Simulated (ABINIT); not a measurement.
## Phonon calculation of MoPd (part 1 of 2)

- system: MoPd (2 atoms in the cell)
- method: Kohn-Sham DFT of a periodic cell, PBEsol, PseudoDojo NC SR PBEsol v0.4.1 standard, no spin polarisation (ABINIT 10.8.3)

The structure derives from a Materials Project entry.

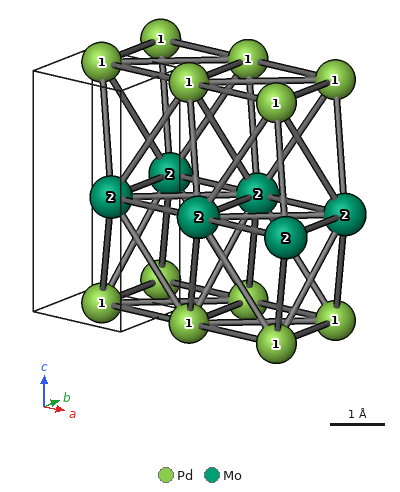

Fig. 1: The structure (ball-and-stick view of the cell of the calculation, repeated 3 × 2 × 1, seen slightly off an axis; atoms are numbered from 1 in the order of the input). An atom can appear more than once, as a periodic image. Near neighbours in the periodic cell (some may lie outside the picture): Pd has 6 Mo at 2.77 Å and 6 Pd at 2.74 Å; Mo has 6 Mo at 2.74 Å and 6 Pd at 2.77 Å.

Input file:
```
ndtset 2

pp_dirpath "./"
pseudos "Pd.upf, Mo.upf"

acell 3*1.0 Angstrom
rprim
     2.7393488400     0.0000000000     0.0000000000
    -1.3696744200     2.3723456800     0.0000000000
     0.0000000000     0.0000000000     4.5473792500
ntypat 2
znucl 46 42
natom 2
typat 1 2
chkprim 0
chksymtnons 0
tolsym 1.0e-6
xred
            1/3            2/3            0.0
            2/3            1/3            1/2

ecut 41.0
ecutsm 0.5

ngkpt 12 12 8
nshiftk 1
shiftk 0.0 0.0 0.0

ixc -116133

nband 24
occopt 4
tsmear 0.136 eV

nstep 80

prteig 0
prtebands 0
prtwf 0
prtden 0
prtpot 0

kptopt1 1
tolvrs1 1.0e-15
prtwf1 1
tolwfr1 1.0e-14
nbdbuf1 4
nline1 6

rfphon2 1
rfatpol2 1 2
rfdir2 1 1 1
getwfk2 1
kptopt2 2
nqpt2 1
qpt2 0.0 0.0 0.0
tolvrs2 1.0e-8
```

File mrgddb.in:
```
merged_DDB
MoPd
2
runo_DS1_DDB
runo_DS2_DDB
```

File anaddb.abi:
```
ddb_filepath "merged_DDB"
output_file "anaddb.abo"
outdata_prefix "ana"
asr 2
chneut 0
dipdip 0
dieflag 0
enunit 0
eivec 1
nph1l 1
qph1l 0.0 0.0 0.0 1.0
```

Run on 4 threads of Arm Neoverse V1, 24 GiB of memory available, shared host.

Run as:
```bash
mpirun --bind-to none -np 4 abinit run.abi > log 2>&1
mrgddb < mrgddb.in > mrgddb.log 2>&1
anaddb anaddb.abi > anaddb.log 2>&1
```

Log:
```
.Version 10.8.3 of ABINIT
 DATASET    1 : space group P-6 m 2 (#187); Bravais hP (primitive hexag.)
================================================================================
 Values of the parameters that define the memory need for DATASET  1.
     intxc =       0    ionmov =       0      iscf =       7    lmnmax =       6
     lnmax =       6     mgfft =      50  mpssoang =       3    mqgrid =    3001
     natom =       2  nloc_mem =       1    nspden =       1   nspinor =       1
    nsppol =       1      nsym =      12    n1xccc =    2501    ntypat =       2
    occopt =       4   xclevel =       2
       mpw =        2539          nfft =       45000          nkpt =          95
================================================================================
================================================================================

 DATASET    2 : space group P-6 m 2 (#187); Bravais hP (primitive hexag.)
================================================================================
 Values of the parameters that define the memory need for DATASET  2 (RF).
     intxc =       0      iscf =       7    lmnmax =       6     lnmax =       6
     mgfft =      50  mpssoang =       3    mqgrid =    3001     natom =       2
  nloc_mem =       1    nspden =       1   nspinor =       1    nsppol =       1
      nsym =      12    n1xccc =    2501    ntypat =       2    occopt =       4
   xclevel =       2
      nfft =       45000          nkpt =         580
================================================================================
================================================================================

--------------------------------------------------------------------------------
------------- Echo of variables that govern the present computation ------------
--------------------------------------------------------------------------------
 -outvars: echo values of preprocessed input variables --------
            acell      1.8897261259E+00  1.8897261259E+00  1.8897261259E+00 Bohr
              amu      1.06420000E+02  9.59400000E+01
          chkprim           0
      chksymtnons           0
             ecut      4.10000000E+01 Hartree
           ecutsm      5.00000000E-01 Hartree
           getwfk1          0
           getwfk2          1
                       outvar_i_n : Printing only first  50 k-points.
              ixc     -116133
           jdtset        1    2
                       outvar_i_n : Printing only first  50 k-points.
           kptopt1          1
           kptopt2          2
         kptrlatt       12    0    0      0   12    0      0    0    8
          kptrlen      6.21194287E+01
            natom           2
            nband1         24
            nband2         24
           nbdbuf1          4
           nbdbuf2          2
           ndtset           2
            ngfft          30      30      50
             nkpt1         95
             nkpt2        580
            nline1          6
            nline2          4
             nqpt1          0
             nqpt2          1
            nstep          80
             nsym          12
           ntypat           2
                       prtocc : prtvol=0, do not print more k-points.
                       prtocc : prtvol=0, do not print more k-points.
           occopt           4
        optdriver1          0
        optdriver2          1
           prtden           0
        prtebands           0
           prteig           0
            prtwf1          1
            prtwf2          0
           rfphon1          0
           rfphon2          1
            rprim      2.7393488400E+00  0.0000000000E+00  0.0000000000E+00
                      -1.3696744200E+00  2.3723456800E+00  0.0000000000E+00
                       0.0000000000E+00  0.0000000000E+00  4.5473792500E+00
          spgroup         187
           tolsym      1.00000000E-06
           tolvrs1     1.00000000E-15
           tolvrs2     1.00000000E-08
           tolwfr1     1.00000000E-14
           tolwfr2     0.00000000E+00
           tsmear      4.99790782E-03 Hartree
            typat      1  2
                       outvars : Printing only first  50 k-points.
           xangst      2.7645827190E-17  1.5815637867E+00  0.0000000000E+00
                       1.3696744200E+00  7.9078189333E-01  2.2736896250E+00
            xcart      5.2243041912E-17  2.9887224075E+00  0.0000000000E+00
                       2.5883095355E+00  1.4943612037E+00  4.2966506866E+00
             xred      3.3333333333E-01  6.6666666667E-01  0.0000000000E+00
                       6.6666666667E-01  3.3333333333E-01  5.0000000000E-01
            znucl       46.00000   42.00000

================================================================================

 chkinp: Checking input parameters for consistency, jdtset=   1.

 chkinp: Checking input parameters for consistency, jdtset=   2.

================================================================================
== DATASET  1 ==================================================================

--- !DatasetInfo
iteration_state: {dtset: 1, }
dimensions: {natom: 2, nkpt: 95, mband: 24, nsppol: 1, nspinor: 1, nspden: 1, mpw: 2539, }
cutoff_energies: {ecut:  41.0, pawecutdg:  -1.0, }
electrons: {nelect:   3.20000000E+01, charge:   0.00000000E+00, occopt:   4.00000000E+00, tsmear:   4.99790782E-03, }
meta: {optdriver: 0, ionmov: 0, optcell: 0, iscf: 7, paral_kgb: 0, }
...

 Real(R)+Recip(G) space primitive vectors, cartesian coordinates (Bohr,Bohr^-1):
 R(1)=  5.1766191  0.0000000  0.0000000  G(1)=  0.1931763  0.1115304  0.0000000
 R(2)= -2.5883095  4.4830836  0.0000000  G(2)=  0.0000000  0.2230608  0.0000000
 R(3)=  0.0000000  0.0000000  8.5933014  G(3)=  0.0000000  0.0000000  0.1163697
 Unit cell volume ucvol=  1.9942660E+02 bohr^3
 Angles (23,13,12)=  9.00000000E+01  9.00000000E+01  1.20000000E+02 degrees

 getcut: wavevector=  0.0000  0.0000  0.0000  ngfft=  30  30  50
         ecut(hartree)=     41.000   => boxcut(ratio)=   2.01205

--- Pseudopotential description ------------------------------------------------
- pspini: atom type   1  psp file is ./Pd.upf
  46.00000  18.00000  180301                  znucl, zion, pspdat
12 -116133 2 -1 1238                          pspcod,pspxc,lmax,lloc,mmax
     nproj     2     2     2

- pspini: atom type   2  psp file is ./Mo.upf
  42.00000  14.00000  180301                  znucl, zion, pspdat
12 -116133 2 -1 1640                          pspcod,pspxc,lmax,lloc,mmax
     nproj     2     2     2

   1.34791985E+03                                ecore*ucvol(ha*bohr**3)
--------------------------------------------------------------------------------

================================================================================

--- !BeginCycle
iteration_state: {dtset: 1, }
solver: {iscf: 7, nstep: 80, nline: 6, wfoptalg: 0, }
tolerances: {tolwfr: 1.00E-14, tolvrs: 1.00E-15, }
...

     iter   Etot(hartree)      deltaE(h)  residm     vres2
 ETOT  1  -203.58740722511    -2.036E+02 1.177E-01 1.215E+04
 ETOT  2  -201.47340086451     2.114E+00 6.242E-04 3.469E+04
 ETOT  3  -204.76170091145    -3.288E+00 2.514E-02 3.482E+03
 ETOT  4  -205.11047121010    -3.488E-01 1.939E-03 2.329E+02
 ETOT  5  -205.13137245027    -2.090E-02 3.243E-04 4.550E+01
 ETOT  6  -205.13474302539    -3.371E-03 7.247E-05 1.682E+01
 ETOT  7  -205.13636235309    -1.619E-03 5.191E-06 1.497E+00
 ETOT  8  -205.13653024859    -1.679E-04 9.409E-07 5.290E-04
 ETOT  9  -205.13653030367    -5.508E-08 1.742E-09 1.405E-04
 ETOT 10  -205.13653031907    -1.540E-08 7.570E-11 2.887E-07
 ETOT 11  -205.13653031910    -2.652E-11 1.098E-13 5.073E-08
 ETOT 12  -205.13653031910    -5.002E-12 2.798E-14 1.236E-11
 ETOT 13  -205.13653031911    -1.165E-12 9.962E-15 3.663E-12
 ETOT 14  -205.13653031911    -5.116E-13 9.993E-15 1.161E-14
 ETOT 15  -205.13653031911    -5.969E-13 9.955E-15 3.773E-16

 At SCF step   15  max residual=  9.96E-15 < tolwfr=  1.00E-14 AND vres2   =  3.77E-16 < tolvrs=  1.00E-15 =>converged.

 Cartesian components of stress tensor (hartree/bohr^3)
  sigma(1 1)= -9.31681298E-06  sigma(3 2)=  0.00000000E+00
  sigma(2 2)= -9.31666252E-06  sigma(3 1)=  0.00000000E+00
  sigma(3 3)=  4.48966885E-05  sigma(2 1)=  0.00000000E+00

--- !ResultsGS
iteration_state: {dtset: 1, }
comment   : Summary of ground state results
lattice_vectors:
- [  5.1766191,   0.0000000,   0.0000000, ]
- [ -2.5883095,   4.4830836,   0.0000000, ]
- [  0.0000000,   0.0000000,   8.5933014, ]
lattice_lengths: [   5.17662,    5.17662,    8.59330, ]
lattice_angles: [ 90.000,  90.000, 120.000, ] # degrees, (23, 13, 12)
lattice_volume:   1.9942660E+02
convergence: {deltae: -5.969E-13, res2:  3.773E-16, residm:  9.955E-15, diffor: null, }
etotal    :  -2.05136530E+02
entropy   :   0.00000000E+00
fermie    :   5.76946721E-01
cartesian_stress_tensor: # hartree/bohr^3
- [ -9.31681298E-06,   0.00000000E+00,   0.00000000E+00, ]
- [  0.00000000E+00,  -9.31666252E-06,   0.00000000E+00, ]
- [  0.00000000E+00,   0.00000000E+00,   4.48966885E-05, ]
pressure_GPa:  -2.5756E-01
xred      :
- [  3.3333E-01,   6.6667E-01,   0.0000E+00, Pd]
- [  6.6667E-01,   3.3333E-01,   5.0000E-01, Mo]
cartesian_forces: # hartree/bohr
- [  3.99479178E-26,   2.30639411E-26,  -0.00000000E+00, ]
- [ -3.99479178E-26,  -2.30639411E-26,  -0.00000000E+00, ]
force_length_stats: {min:   4.61278822E-26, max:   4.61278822E-26, mean:   4.61278822E-26, }
...

 Integrated electronic density in atomic spheres:
 ------------------------------------------------
 Atom  Sphere_radius  Integrated_density
    1        2.00000         15.26479828
    2        2.00000         10.53870579
================================================================================

 ----iterations are completed or convergence reached----

 Mean square residual over all n,k,spin=   19.895E-16; max=  99.553E-16
 reduced coordinates (array xred) for    2 atoms
       0.333333333333      0.666666666667      0.000000000000
       0.666666666667      0.333333333333      0.500000000000
 rms dE/dt=  1.2585E-25; max dE/dt=  1.3786E-25; dE/dt below (all hartree)
    1      -0.000000000000      0.000000000000      0.000000000000
    2       0.000000000000      0.000000000000      0.000000000000

 cartesian coordinates (angstrom) at end:
    1      0.00000000000000     1.58156378666667     0.00000000000000
    2      1.36967442000000     0.79078189333333     2.27368962500000

 cartesian forces (hartree/bohr) at end:
    1      0.00000000000000     0.00000000000000    -0.00000000000000
    2     -0.00000000000000    -0.00000000000000    -0.00000000000000
 frms,max,avg= 2.6631945E-26 3.9947918E-26   0.000E+00  0.000E+00  0.000E+00 h/b
```

The PBEsol phonon run behind this took 7.8 min of wall time on 4 MPI ranks of Arm Neoverse V1. The machine was shared with other jobs.
